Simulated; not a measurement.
**Nudged elastic band of GeH$_{6}$SO**

The run: nudged elastic band of GeH$_{6}$SO. Method and program: RKS PBE0-D4/def2-SVP.

Figures and captions count atoms from 1; the log counts them from 0 in places.

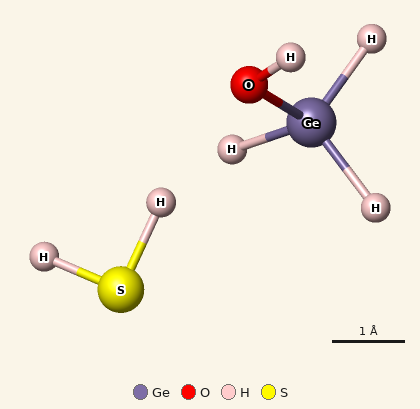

The input geometry (ball-and-stick view, seen at a tilt). Sticks mark near contacts.

## Key numbers

| quantity | value |
| --- | --- |
| outcome | converged |
| highest image above the start | 0.878 eV |
| highest image above the end | 1.157 eV |
| dipole moment (one image of the band) | 3.25 D |
| hardware | 4 threads of Arm Neoverse V1, 23 GiB of memory available, shared host |
| wall time | 2.6 min (CPU time 9.3 min) |
| peak memory | 0.43 GiB |

## Input
```yaml
crystal:
  periodic: [false, false, false]
  atoms:
    - {symbol: Ge, position_ang: [-1.276215, -0.491173, 0.317679]}
    - {symbol: O, position_ang: [0.159909, 0.162397, 1.170240]}
    - {symbol: H, position_ang: [-0.711273, -1.591562, -0.580872]}
    - {symbol: H, position_ang: [-2.257011, -1.049966, 1.365177]}
    - {symbol: H, position_ang: [-1.946553, 0.629418, -0.494707]}
    - {symbol: H, position_ang: [1.491306, 0.760454, -0.382164]}
    - {symbol: S, position_ang: [1.963976, 0.975579, -1.627212]}
    - {symbol: H, position_ang: [-0.069868, 0.783920, 1.864415]}
    - {symbol: H, position_ang: [2.645729, -0.179169, -1.632555]}
basis:
  gaussian: {orbitals: def2-SVP}
hamiltonian: {xc: pbe0, dispersion: d4}
neb:
  images: 5
  climbing: true
  max_iterations: 40
  initial_path: idpp
  final_atoms:
    - {symbol: Ge, position_ang: [-0.939846, -0.603408, -0.760146]}
    - {symbol: O, position_ang: [0.582562, 0.909788, 1.968602]}
    - {symbol: H, position_ang: [-1.445686, -1.441589, -1.944971]}
    - {symbol: H, position_ang: [-0.819637, -1.463264, 0.500304]}
    - {symbol: H, position_ang: [-1.831583, 0.620829, -0.543404]}
    - {symbol: H, position_ang: [1.032921, 0.817293, 1.118592]}
    - {symbol: S, position_ang: [1.064482, 0.249335, -1.284883]}
    - {symbol: H, position_ang: [0.651597, 1.841108, 2.188562]}
    - {symbol: H, position_ang: [1.705190, -0.930190, -1.242657]}
```

Command:
```bash
dft run in.yaml --threads 4 --pin off --events-out ev --progress --plain --max-ram 9574MiB
```

## The program's output
```
Functional definition: PBE0
  name "PBE0"
  cite "Adamo & Barone, J. Chem. Phys. 110, 6158 (1999) doi:10.1063/1.478522"
  cite "Perdew, Burke & Ernzerhof, Phys. Rev. Lett. 77, 3865 (1996) doi:10.1103/PhysRevLett.77.3865"
  parent pbe
  parameter a = 0.25
  parameter kappa = 0.804
  parameter beta = 0.06672455060314922
  exchange = (1 - a)*pbe_x(kappa = kappa, mu = beta*pi^2/3) + a*exact_x
  correlation = pbe_c(beta = beta)
986 factors; integrals over basis functions are off by at most 3.9e-4 eV
mean field evaluation 1: about -69469.4247 eV, gradient 4.7e1 eV
mean field evaluation 2: about -69461.0500 eV, gradient 8.1e1 eV
mean field evaluation 4: about -69473.1944 eV, gradient 2.2e0 eV
mean field evaluation 8: about -69473.2124 eV, gradient 1.0e-1 eV
mean field -69473.21237144 eV, -2553.0934640158 hartree, gradient 2.1e-5 eV, S^2 0.000000; 0 other end points of the search recorded, 0 dependent functions left out
the calculation of the forces begins
reference -69473.21239795 eV, -2553.0934649898 hartree; 31, 31 occupied and 63, 63 virtual orbitals, 986 factors
985 factors; integrals over basis functions are off by at most 1.1e-3 eV
mean field evaluation 16: about -69469.8380 eV, gradient 4.7e1 eV
mean field -69473.48092371 eV, -2553.1033331296 hartree, gradient 3.7e-5 eV, S^2 0.000000; 0 other end points of the search recorded, 0 dependent functions left out
[... from here on the field's lines of each further geometry are left out, up to the last ...]
WARN: NEB end point (image 0): max|allowed force component| = 2.216e-1 eV/Å (the criterion of neb.relax_end_points is 1.000e-2). That is over neb.f_tol: it is no minimum, so the barrier can be far off. Relax it first
WARN: NEB end point (image 6): max|allowed force component| = 2.921e-1 eV/Å (the criterion of neb.relax_end_points is 1.000e-2). That is over neb.f_tol: it is no minimum, so the barrier can be far off. Relax it first
NEB iter   1: max|band force component| = 3.609e0 eV/Å  barrier→ = 3.4073 eV  barrier← = 3.6863 eV  Δτ_max = 0.2000 Å  (181 SCF iters)
NEB iter   2: max|band force component| = 2.606e0 eV/Å  barrier→ = 2.0112 eV  barrier← = 2.2902 eV  Δτ_max = 0.2000 Å  (146 SCF iters)
NEB iter   3: max|band force component| = 4.844e0 eV/Å  barrier→ = 1.3167 eV  barrier← = 1.5957 eV  Δτ_max = 0.1003 Å  (147 SCF iters)
NEB iter   4: max|band force component| = 1.410e0 eV/Å  barrier→ = 1.0599 eV  barrier← = 1.3390 eV  Δτ_max = 0.2000 Å  (141 SCF iters)
NEB iter   5: max|band force component| = 6.630e-1 eV/Å  barrier→ = 0.9086 eV  barrier← = 1.1877 eV  Δτ_max = 0.1860 Å  (137 SCF iters)
NEB iter   6: max|band force component| = 1.037e0 eV/Å  barrier→ = 0.8151 eV  barrier← = 1.0942 eV  Δτ_max = 0.0940 Å  (135 SCF iters)
NEB iter   7: max|band force component| = 3.800e-1 eV/Å  barrier→ = 0.7547 eV  barrier← = 1.0337 eV  CI = image 3  Δτ_max = 0.1857 Å  (140 SCF iters)
NEB iter   8: max|band force component| = 6.987e-1 eV/Å  barrier→ = 0.9977 eV  barrier← = 1.2768 eV  CI = image 3  Δτ_max = 0.0934 Å  (144 SCF iters)
NEB iter   9: max|band force component| = 4.442e-1 eV/Å  barrier→ = 0.9900 eV  barrier← = 1.2690 eV  CI = image 3  Δτ_max = 0.1850 Å  (135 SCF iters)
NEB iter  10: max|band force component| = 4.687e-1 eV/Å  barrier→ = 0.9372 eV  barrier← = 1.2163 eV  CI = image 3  Δτ_max = 0.0942 Å  (136 SCF iters)
NEB iter  11: max|band force component| = 4.201e-1 eV/Å  barrier→ = 0.9021 eV  barrier← = 1.1811 eV  CI = image 3  Δτ_max = 0.0945 Å  (130 SCF iters)
NEB iter  12: max|band force component| = 1.787e-1 eV/Å  barrier→ = 0.8862 eV  barrier← = 1.1653 eV  CI = image 3  Δτ_max = 0.1894 Å  (128 SCF iters)
NEB iter  13: max|band force component| = 1.532e-1 eV/Å  barrier→ = 0.8823 eV  barrier← = 1.1614 eV  CI = image 3  Δτ_max = 0.1901 Å  (136 SCF iters)
NEB iter  14: max|band force component| = 1.908e-1 eV/Å  barrier→ = 0.8799 eV  barrier← = 1.1589 eV  CI = image 3  Δτ_max = 0.0937 Å  (128 SCF iters)
NEB iter  15: max|band force component| = 1.590e-1 eV/Å  barrier→ = 0.8790 eV  barrier← = 1.1580 eV  CI = image 3  Δτ_max = 0.0964 Å  (131 SCF iters)
NEB iter  16: max|band force component| = 1.188e-1 eV/Å  barrier→ = 0.8784 eV  barrier← = 1.1575 eV  CI = image 3  Δτ_max = 0.0677 Å  (131 SCF iters)
NEB iter  17: max|band force component| = 6.574e-2 eV/Å  barrier→ = 0.8782 eV  barrier← = 1.1572 eV  CI = image 3  Δτ_max = 0.0432 Å  (120 SCF iters)
the calculation of the forces begins
reference -69473.46208347 eV, -2553.1026407634 hartree; 31, 31 occupied and 63, 63 virtual orbitals, 986 factors
these checks for a lower state are left out or cut short: stability, starts, cluster_reference, orbital_swaps, neighbouring_geometries, increment
985 factors; integrals over basis functions are off by at most 1.2e-3 eV
mean field -69473.47693739 eV, -2553.1031866352 hartree, gradient 1.4e-6 eV, S^2 0.000000; 0 other end points of the search recorded, 0 dependent functions left out
the calculation of the forces begins
reference -69473.47696330 eV, -2553.1031875871 hartree; 31, 31 occupied and 63, 63 virtual orbitals, 985 factors
NEB iter  18: max|band force component| = 3.767e-2 eV/Å  barrier→ = 0.8779 eV  barrier← = 1.1569 eV  CI = image 3  CI's point: of a kind that is not told: the force calls were inconclusive, a negative curvature could not be distinguished from the path's own, the only one lies far off the path, or fixed occupations may fill a level only in part  Δτ_max = 0.0000 Å  (943 SCF iters)
```

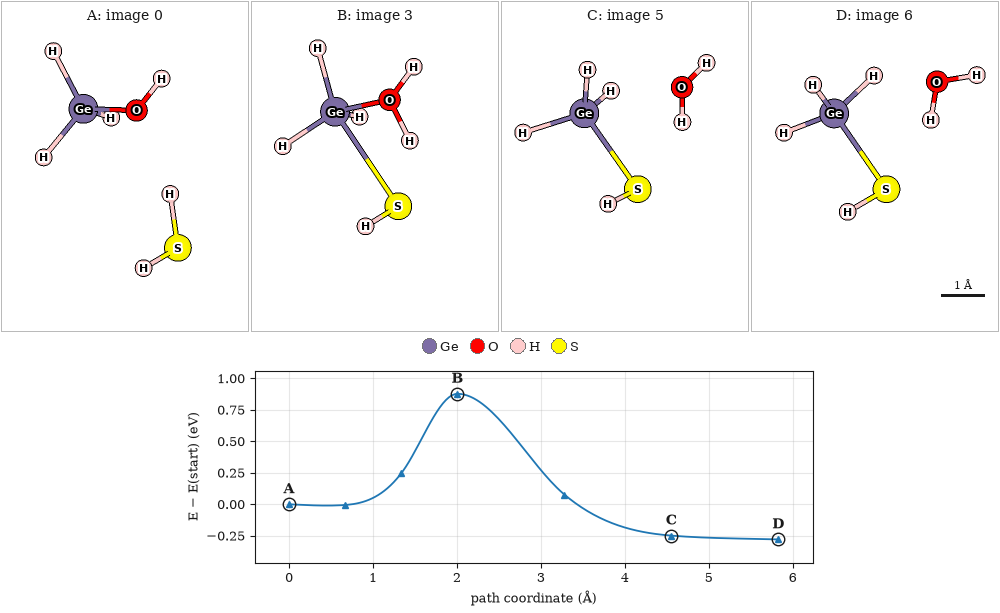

Images of the last band (counted from 0; ball-and-stick, seen at a tilt) above the energy along the path; the line is a cubic interpolation that uses the forces. The highest image is number 3, 0.878 eV above the start and 1.157 eV above the end (the climbing image); the end lies 0.279 eV below the start. The path is 5.83 Å long. The band converged in 18 iterations. The end points carry forces over 0.1 eV/Å, so they aren't fully relaxed minima and the barriers are approximate.

```
Total energy: -69472.45133095 eV, -2553.0654962937 hartree
Atom 0 at    -0.864557    -0.414014    -0.245545 Å, force    -0.005700    -0.012729    -0.011280 eV/Å
Atom 1 at     0.265833     0.310492     1.221263 Å, force     0.007642    -0.037436     0.002605 eV/Å
Atom 2 at    -0.370235    -1.745963    -0.814477 Å, force     0.002642     0.008223     0.006471 eV/Å
Atom 3 at    -1.931558    -0.777000     0.838706 Å, force     0.000638     0.003141     0.007993 eV/Å
Atom 4 at    -1.553354     0.602312    -1.163416 Å, force     0.005081     0.006814     0.001813 eV/Å
Atom 5 at     0.978346     0.764718     0.534399 Å, force    -0.011587     0.005245     0.001353 eV/Å
Atom 6 at     1.423559     0.724440    -1.207718 Å, force     0.002193     0.002954    -0.003135 eV/Å
Atom 7 at    -0.151684     0.899904     1.867783 Å, force     0.002206     0.018925    -0.011832 eV/Å
Atom 8 at     2.203650    -0.364991    -1.030995 Å, force    -0.003115     0.004862     0.006012 eV/Å
Dipole moment:    -0.340825    -0.041416     0.583346 e Å
```

## The last band as extended XYZ (Å, eV, eV/Å)
```
9
Properties=species:S:1:pos:R:3:forces:R:3 image=0 energy=-69473.32917
Ge   -1.2762   -0.4912    0.3177    0.0332   0.0480  -0.0420
O     0.1599    0.1624    1.1702    0.1186  -0.1229  -0.1266
H    -0.7113   -1.5916   -0.5809   -0.0065  -0.0339  -0.0087
H    -2.2570   -1.0500    1.3652   -0.0286  -0.0294   0.0146
H    -1.9466    0.6294   -0.4947   -0.0374   0.0074  -0.0233
H     1.4913    0.7605   -0.3822   -0.0938  -0.0227   0.2216
S     1.9640    0.9756   -1.6272   -0.0621   0.2045  -0.1618
H    -0.0699    0.7839    1.8644   -0.0241   0.1390   0.1247
H     2.6457   -0.1792   -1.6326    0.1006  -0.1899   0.0015
9
Properties=species:S:1:pos:R:3:forces:R:3 image=1 energy=-69473.33455
Ge   -1.1384   -0.4784    0.1817   -0.0116  -0.0059   0.0094
O     0.1643    0.1837    1.2330   -0.0142  -0.0030   0.0041
H    -0.4710   -1.6182   -0.5916   -0.0047   0.0028   0.0093
H    -2.2564   -1.0074    1.1037   -0.0171  -0.0089   0.0019
H    -1.6884    0.6158   -0.7484   -0.0065  -0.0001   0.0114
H     1.4059    0.8698   -0.1808    0.0146   0.0021  -0.0145
S     1.8227    0.9468   -1.4730    0.0260   0.0087  -0.0116
H    -0.1685    0.7903    1.9033   -0.0040   0.0007   0.0007
H     2.3298   -0.3024   -1.4279    0.0174   0.0037  -0.0106
9
Properties=species:S:1:pos:R:3:forces:R:3 image=2 energy=-69473.08224
Ge   -0.9905   -0.4380   -0.0017   -0.1701  -0.0348   0.2779
O     0.2156    0.2252    1.2083   -0.1630  -0.1112   0.0123
H    -0.3750   -1.6509   -0.7134    0.0466   0.1266   0.1378
H    -2.0872   -0.8930    0.9689   -0.3018  -0.1390   0.0395
H    -1.5597    0.6089   -0.9750    0.0854   0.0050   0.1279
H     1.2154    0.8324    0.0824    0.3083   0.0987  -0.5967
S     1.5610    0.8544   -1.2779    0.3020   0.1560   0.0233
H    -0.1612    0.8001    1.8849   -0.1633  -0.1107  -0.0016
H     2.1814   -0.3390   -1.1764    0.0558   0.0095  -0.0205
9
Properties=species:S:1:pos:R:3:forces:R:3 image=3 energy=-69472.45131
Ge   -0.8646   -0.4140   -0.2455   -0.0057  -0.0127  -0.0113
O     0.2658    0.3105    1.2213    0.0076  -0.0374   0.0026
H    -0.3702   -1.7460   -0.8145    0.0026   0.0082   0.0065
H    -1.9316   -0.7770    0.8387    0.0006   0.0031   0.0080
H    -1.5534    0.6023   -1.1634    0.0051   0.0068   0.0018
H     0.9783    0.7647    0.5344   -0.0116   0.0052   0.0014
S     1.4236    0.7244   -1.2077    0.0022   0.0030  -0.0031
H    -0.1517    0.8999    1.8678    0.0022   0.0189  -0.0118
H     2.2037   -0.3650   -1.0310   -0.0031   0.0049   0.0060
9
Properties=species:S:1:pos:R:3:forces:R:3 image=4 energy=-69473.25184
Ge   -0.7760   -0.4614   -0.6973    0.0185  -0.0511  -0.2361
O     0.5114    0.4635    1.7765    0.2086   0.0530   0.3471
H    -0.5117   -1.9255   -1.0569   -0.1034  -0.0914  -0.1751
H    -1.5465   -0.4536    0.6367    0.2823   0.1565  -0.0452
H    -1.6411    0.3422   -1.6763   -0.1082  -0.1481  -0.2288
H     0.9436    0.8524    0.9965   -0.0073   0.0629   0.2451
S     1.2155    0.5617   -1.1682   -0.1670  -0.0428  -0.0222
H    -0.2310    1.0533    1.9421    0.0272   0.0573   0.0673
H     2.0359   -0.4327   -0.7530   -0.1508   0.0036   0.0479
9
Properties=species:S:1:pos:R:3:forces:R:3 image=5 energy=-69473.57794
Ge   -0.6912   -0.6392   -0.9404    0.0023  -0.0164  -0.0190
O     0.2789    0.8731    2.0448   -0.0053   0.0361  -0.0090
H    -0.6698   -1.9776   -1.6962   -0.0114   0.0002  -0.0283
H    -1.1108   -0.8253    0.5194    0.0197  -0.0180   0.0036
H    -1.5895    0.3769   -1.6603   -0.0058  -0.0017   0.0080
H     0.7914    0.9756    1.2284    0.0013  -0.0089   0.0172
S     1.3430    0.3076   -1.0640    0.0041   0.0015   0.0132
H    -0.3361    1.6129    2.0061    0.0020   0.0192   0.0183
H     1.9842   -0.7041   -0.4378   -0.0068  -0.0121  -0.0040
9
Properties=species:S:1:pos:R:3:forces:R:3 image=6 energy=-69473.60822
Ge   -0.5777   -0.7641   -0.9527   -0.0580   0.0410   0.0591
O    -0.2074    1.1904    1.8927   -0.1640  -0.2921   0.1049
H    -0.5896   -1.7800   -2.1060   -0.0126  -0.0273  -0.0284
H    -0.9081   -1.4482    0.3760   -0.0130  -0.0210   0.0291
H    -1.5180    0.4053   -1.2517   -0.0186   0.0159  -0.0149
H     0.5266    1.0275    1.2857    0.1154   0.0936  -0.0610
S     1.4561    0.1684   -0.8352   -0.0112   0.2317  -0.0542
H    -0.2484    2.1444    1.9860    0.0607   0.1358  -0.1097
H     2.0665   -0.9438   -0.3948    0.1011  -0.1774   0.0750
```

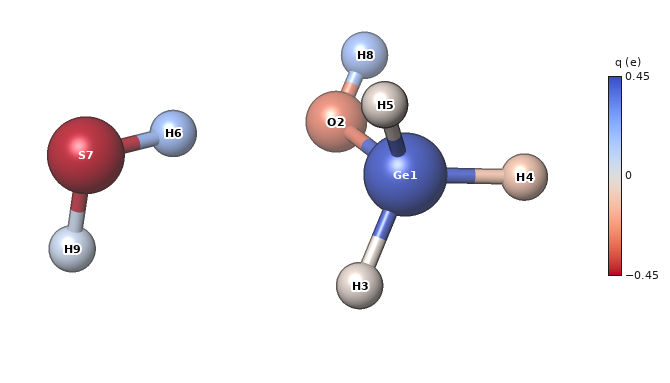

Mulliken charges, as the colour of each atom (ball-and-stick view, seen at a tilt; atoms are numbered from 1 in the order of the input). By element: Ge +0.42, O −0.30, H −0.12 to +0.21 and S −0.43 e.
